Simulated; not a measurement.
# One crystal, many levels of theory: ZnAs2 (P2_1/c)

Aim: the gap of ZnAs2 (P2_1/c) at several levels of theory on one structure, with the time that each takes.

Calculated with an electronic-structure code; density functionals, hybrids and G0W0, plane waves, PAW.

**What was measured.**

- Gap 1.052 eV: direct gap from exciton series; exciton optical spectroscopy; bulk crystal (pure crystal, value quoted from earlier work) (quoted in “Excitons and Excitonic Molecules in Mixed Zn(P1-xAsx)2 Crystals”, 2001, arxiv:cond-mat/0103388).

- Gap 1.0384 eV: lowest-energy free exciton peak of the direct-gap bulk crystal (optical gap); optical exciton spectroscopy; bulk crystal (quoted in “Optical Properties and Structure of Most Stable Subnanometer (ZnAs2)n Clusters”, 2005, arxiv:cond-mat/0506679).

This is a report of a sequence of runs, with most program output left out.

In doubt: masses and optical values from hybrid runs of this build are listed as unsure (steps 7, 8), which bears on the screening that GW takes from such a start.

## Step 1: Starting point

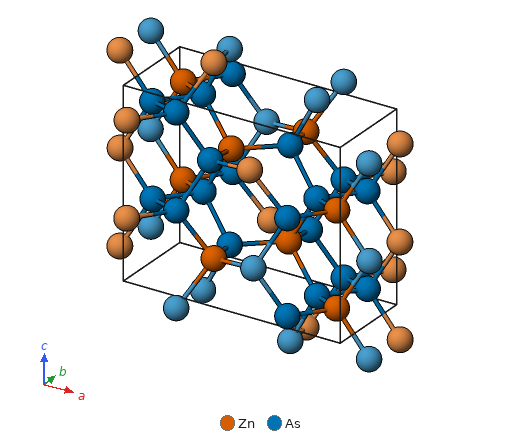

The cell as given, slightly off an axis (zinc orange, arsenic blue). Some periodic images of atoms are drawn too.

The cell and positions come from the Crystallography Open Database and are kept as given unless a step says otherwise. The default PAW set here is soft_2. Its files were made with PBE.

## Step 2: r2SCAN on the 4×4×4 mesh

Levels along a band path and on the mesh show where this functional puts the band edges.

This step: DFT, r2SCAN, plane waves, PAW.

input.yaml

```yaml
crystal:
  lattice:
    - [9.287, 0.0, 0.0]
    - [0.0, 7.691, 0.0]
    - [-1.7036414537, 0.0, 7.8267302111]
  atoms:
    - { symbol: Zn, position: [0.3925, 0.0963, 0.2207] }
    - { symbol: Zn, position: [0.6075, 0.5963, 0.2793] }
    - { symbol: Zn, position: [0.6075, 0.9037, 0.7793] }
    - { symbol: Zn, position: [0.3925, 0.4037, 0.7207] }
    - { symbol: Zn, position: [0.0809, 0.7479, 0.3957] }
    - { symbol: Zn, position: [0.9191, 0.2479, 0.1043] }
    - { symbol: Zn, position: [0.9191, 0.2521, 0.6043] }
    - { symbol: Zn, position: [0.0809, 0.7521, 0.8957] }
    - { symbol: As, position: [0.2414, 0.4918, 0.4368] }
    - { symbol: As, position: [0.7586, 0.9918, 0.0632] }
    - { symbol: As, position: [0.7586, 0.5082, 0.5632] }
    - { symbol: As, position: [0.2414, 0.0082, 0.9368] }
    - { symbol: As, position: [0.3803, 0.4224, 0.2226] }
    - { symbol: As, position: [0.6197, 0.9224, 0.2774] }
    - { symbol: As, position: [0.6197, 0.5776, 0.7774] }
    - { symbol: As, position: [0.3803, 0.0776, 0.7226] }
    - { symbol: As, position: [0.0691, 0.2532, 0.3919] }
    - { symbol: As, position: [0.9309, 0.7532, 0.1081] }
    - { symbol: As, position: [0.9309, 0.7468, 0.6081] }
    - { symbol: As, position: [0.0691, 0.2468, 0.8919] }
    - { symbol: As, position: [0.2401, 0.013, 0.4345] }
    - { symbol: As, position: [0.7599, 0.513, 0.0655] }
    - { symbol: As, position: [0.7599, 0.987, 0.5655] }
    - { symbol: As, position: [0.2401, 0.487, 0.9345] }
kpoints:
  mp_grid: { grid: [4, 4, 4] }
  band_path:
    path:
      - [0.0, 0.0, 0.0]
      - [0.0, 0.5, 0.0]
      - [0.0, 0.5, 0.5]
      - [0.0, 0.0, 0.5]
      - [0.0, 0.0, 0.0]
      - [-0.5, 0.0, 0.5]
      - [-0.5, 0.5, 0.5]
      - [0.0, 0.5, 0.0]
      - [-0.5, 0.5, 0.0]
      - [-0.5, 0.0, 0.0]
      - [0.0, 0.0, 0.0]
    npoints: 10
hamiltonian:
  xc: r2scan
scf:
  occupations: { method: fermi_dirac, width: 0.02 }
  n_extra_bands: 12
output:
  eigenvalues: true
```

On the command line:

```console
dft run input.yaml --threads 32 --pin off --max-ram 129024MiB --backend cuda --events-out ev --progress --plain --runs-dir out --devices 1 --max-vram 157GiB  # rebuilt from the run's record
```

Run time: 5.2 s. Hardware: 1 × NVIDIA GB200 with 32 threads of Arm Neoverse V2, shared host; peak memory 1.9 GiB.

Numbers from this step:

- filled bands: 168
- gap: 0.4954 eV
- valence top at: Γ
- conduction bottom at: Γ
- least direct gap: 0.4954 eV

Over mesh and path the gap is 0.495 eV, direct, at k = Γ.

## Step 3: r2SCAN+SOC on the 4×4×4 mesh

This run has two-component orbitals with spin-orbit coupling.

This step: DFT, r2SCAN with spin-orbit coupling, plane waves, PAW.

input.yaml, as its differences from that of step 2:

```diff
@@ -38,10 +38,7 @@
       - [0.0, 0.0, 0.5]
-      - [0.0, 0.0, 0.0]
       - [-0.5, 0.0, 0.5]
       - [-0.5, 0.5, 0.5]
-      - [0.0, 0.5, 0.0]
       - [-0.5, 0.5, 0.0]
       - [-0.5, 0.0, 0.0]
-      - [0.0, 0.0, 0.0]
-    npoints: 10
+    npoints: 1
 hamiltonian:
@@ -50,3 +47,6 @@
   occupations: { method: fermi_dirac, width: 0.02 }
-  n_extra_bands: 12
+  n_extra_bands: 24
+magnetization:
+  noncollinear: true
+  spin_orbit: true
 output:
```

Elapsed: 13 s, on 1 × NVIDIA GB200 with 32 threads; peak memory 5.2 GiB.

This step gave:

| Item | Value |
| --- | --- |
| gap | 0.4841 eV |
| valence top at | Γ |
| conduction bottom at | Γ |
| least direct gap | 0.4841 eV |

Over mesh and listed points the gap is 0.484 eV, direct, at k = Γ. r2SCAN+SOC against r2SCAN: 0.484 − 0.495 = −0.011 eV, with the same mesh, set of files (read in its fully relativistic form for the spin-orbit run) and cutoff, and both edges at the same k points. The spin-orbit run sees mesh and listed points alone, so its gap is an upper bound: the coupling can move an edge off these points, and the change over the zone, its sign included where it is small, is not known.

## Step 4: HSE06 on the 2×2×2 mesh

HSE06 mixes in a quarter of exact exchange at short range.

This step: DFT, HSE06, plane waves, PAW.

input.yaml, as its differences from that of step 3:

```diff
@@ -31,3 +31,3 @@
 kpoints:
-  mp_grid: { grid: [4, 4, 4] }
+  mp_grid: { grid: [2, 2, 2] }
   band_path:
@@ -44,9 +44,6 @@
 hamiltonian:
-  xc: r2scan
+  xc: hse06
 scf:
-  occupations: { method: fermi_dirac, width: 0.02 }
-  n_extra_bands: 24
-magnetization:
-  noncollinear: true
-  spin_orbit: true
+  occupations: { method: fixed }
+  n_extra_bands: 12
 output:
```

Elapsed: 20 s, on 1 × NVIDIA GB200 with 32 threads; peak memory 3.2 GiB; 5.3 min of CPU time.

This step gave:

```yaml
gap: 0.9297 eV
valence_top_at: Γ
conduction_bottom_at: Γ
least_direct_gap: 0.9297 eV
exact_exchange_fraction: 0.25
```

Over mesh and listed points the gap is 0.930 eV, direct, at k = Γ. HSE06 against r2SCAN: 0.930 − 0.495 = +0.435 eV. The runs also differ in mesh (4×4×4 and 2×2×2) and plane-wave cutoff (500 eV and 420 eV), so how much of this comes from the functional alone is not known.

## Step 5: HSE06+SOC on the 2×2×2 mesh

This step: DFT, HSE06 with spin-orbit coupling, plane waves, PAW.

input.yaml, as its differences from that of step 4:

```diff
@@ -46,4 +46,7 @@
 scf:
-  occupations: { method: fixed }
-  n_extra_bands: 12
+  occupations: { method: fermi_dirac, width: 0.02 }
+  n_extra_bands: 24
+magnetization:
+  noncollinear: true
+  spin_orbit: true
 output:
```

Wall time 98 s (1 × NVIDIA GB200 with 32 threads); peak memory 9 GiB.

Numbers from this step:

```yaml
gap: 0.9115 eV
valence_top_at: Γ
conduction_bottom_at: Γ
least_direct_gap: 0.9115 eV
exact_exchange_fraction: 0.25
```

Over mesh and listed points the gap is 0.911 eV, direct, at k = Γ. HSE06+SOC against HSE06: 0.911 − 0.930 = −0.019 eV, with the same mesh, set of files (read in its fully relativistic form for the spin-orbit run) and cutoff, and both edges at the same k points. The spin-orbit run sees mesh and listed points alone, so its gap is an upper bound: the coupling can move an edge off these points, and the change over the zone, its sign included where it is small, is not known.

## Step 6: G0W0@r2SCAN, 2×2×2 mesh, 5321 empty bands, screening to 260 eV, hard PAW files

G0W0 replaces the xc potential by a self-energy built once from the orbitals of the start. Levels are corrected in the window of bands that the input names, at points of the mesh.

This step: G0W0 on r2SCAN, plane waves, PAW.

input.yaml, as its differences from that of step 5:

```diff
@@ -32,22 +32,12 @@
   mp_grid: { grid: [2, 2, 2] }
-  band_path:
-    path:
-      - [0.0, 0.0, 0.0]
-      - [0.0, 0.5, 0.0]
-      - [0.0, 0.5, 0.5]
-      - [0.0, 0.0, 0.5]
-      - [-0.5, 0.0, 0.5]
-      - [-0.5, 0.5, 0.5]
-      - [-0.5, 0.5, 0.0]
-      - [-0.5, 0.0, 0.0]
-    npoints: 1
 hamiltonian:
-  xc: hse06
+  xc: r2scan
+  pseudopotentials: { kind: paw, source: dft }
 scf:
-  occupations: { method: fermi_dirac, width: 0.02 }
-  n_extra_bands: 24
-magnetization:
-  noncollinear: true
-  spin_orbit: true
-output:
-  eigenvalues: true
+  occupations: { method: fixed }
+gw:
+  n_empty_bands: 5321
+  ecut_chi: 260.0
+  qp_bands: [v4, c4]
+  qp_kpoints: band_edges
+  screening: { model: contour_deformation }
```

Elapsed: 11 min, on 1 × NVIDIA GB200 with 32 threads; peak memory 54 GiB.

Numbers from this step:

* bands summed: 5521
* RPA ε∞ on this mesh (eigenvalues): 12.86, 14.10, 35.46
* plane waves in the screening matrix: 5331
* G0W0 gap over the corrected points: 0.8610 eV
* k of the valence top: 0, 0, 0
* k of the conduction bottom: 0, 0, 0
* starting gap on the mesh: 0.4947 eV
* Z at the valence top: 0.7451
* Z at the conduction bottom: 0.7554
* least direct G0W0 gap over the corrected points: 0.8610 eV

Over all 8 irreducible mesh points the G0W0 gap is 0.861 eV, direct, at k = Γ. The r2SCAN gap of this run on the mesh is 0.495 eV. The two states that bound the G0W0 gap lie that far apart at the start, so the correction of the gap is 0.861 − 0.495 = +0.366 eV. The program marks 32 of the 64 corrected levels as in doubt (Σc rises), among them the valence top.

## Step 7: G0W0@HSE06, 2×2×2 mesh, 1464 empty bands, screening to 110 eV, hard PAW files

This step: G0W0 on HSE06, plane waves, PAW.

input.yaml, as its differences from that of step 6:

```diff
@@ -33,3 +33,3 @@
 hamiltonian:
-  xc: r2scan
+  xc: hse06
   pseudopotentials: { kind: paw, source: dft }
@@ -38,4 +38,4 @@
 gw:
-  n_empty_bands: 5321
-  ecut_chi: 260.0
+  n_empty_bands: 1464
+  ecut_chi: 110.0
   qp_bands: [v4, c4]
```

Elapsed: 6.4 min, on 1 × NVIDIA GB200 with 32 threads; peak memory 13 GiB; 26 min of CPU time.

Numbers from this step:

| Quantity | Value |
| --- | --- |
| bands summed | 1664 |
| RPA ε∞ on this mesh (eigenvalues) | 9.990, 10.06, 15.29 |
| plane waves in the screening matrix | 1481 |
| G0W0 gap over the corrected points | 1.095 eV |
| k of the valence top | 0, 0, 0 |
| k of the conduction bottom | 0, 0, 0 |
| starting gap on the mesh | 0.9319 eV |
| Z at the valence top | 0.7789 |
| Z at the conduction bottom | 0.7891 |
| least direct G0W0 gap over the corrected points | 1.095 eV |

Over all 8 irreducible mesh points the G0W0 gap is 1.095 eV, direct, at k = Γ. The HSE06 gap of this run on the mesh is 0.932 eV. The two states that bound the G0W0 gap lie that far apart at the start, so the correction of the gap is 1.095 − 0.932 = +0.163 eV. G0W0@HSE06 against G0W0@r2SCAN with 1664 bands (a further run, in the table below): 1.095 − 0.889 = +0.206 eV, with the same mesh, files and cutoffs, and both edges at the same k points.

## Step 8: G0W0@PBE0, 2×2×2 mesh, 1464 empty bands, screening to 110 eV, hard PAW files

This step: G0W0 on PBE0, plane waves, PAW.

input.yaml, as its differences from that of step 7:

```diff
@@ -33,3 +33,3 @@
 hamiltonian:
-  xc: hse06
+  xc: pbe0
   pseudopotentials: { kind: paw, source: dft }
```

It took 6.4 min on 1 × NVIDIA GB200 with 32 threads; peak memory 13 GiB; 27 min of CPU time.

This step gave:

```
bands summed                                    : 1664
RPA ε∞ on this mesh (eigenvalues)               : 8.181, 8.316, 10.93
plane waves in the screening matrix             : 1481
G0W0 gap over the corrected points              : 1.276 eV
k of the valence top                            : 0, 0, 0
k of the conduction bottom                      : 0, 0, 0
starting gap on the mesh                        : 1.585 eV
Z at the valence top                            : 0.7988
Z at the conduction bottom                      : 0.8087
least direct G0W0 gap over the corrected points : 1.276 eV
```

Over all 8 irreducible mesh points the G0W0 gap is 1.276 eV, direct, at k = Γ. The PBE0 gap of this run on the mesh is 1.585 eV. The two states that bound the G0W0 gap lie that far apart at the start, so the correction of the gap is 1.276 − 1.585 = −0.309 eV. G0W0@PBE0 against G0W0@HSE06 with 1664 bands: 1.276 − 1.095 = +0.181 eV, with the same mesh, files and cutoffs, and both edges at the same k points. The program's warnings for this run: coarse exchange mesh.

[end of part 1 of 2]

[Paths, hosts, dates, memory and timing lines, banners, echoed tables and standing remarks are left out of the program output.]

[Logs are printed without paths, hosts, clocks, repeated set-up lines and the standing remarks that a program may print on its own settings, such as how far it seeks lower states.]

[Runs of the session that timed out or met a known fault of the program may be left out.]

[Cells called generated may have been cut or substituted from an entry of the Crystallography Open Database or the Materials Project.]

[Hosts, paths, dates, database ids (printed as entryN), source tags and the programs' standing remarks are cut or masked in the printed files.]

[Where an RPA ε∞ is given, it is that of the G0W0 mesh and is not shown converged in it. Names of k-points follow the symmetry that the program found, which can be lower than the space group named. Band edges on a path are those of the sampled points; other points can move an edge, and change direct to indirect where valleys lie close.]

[Hybrid gaps are those of their k-mesh and are not shown converged in it.]
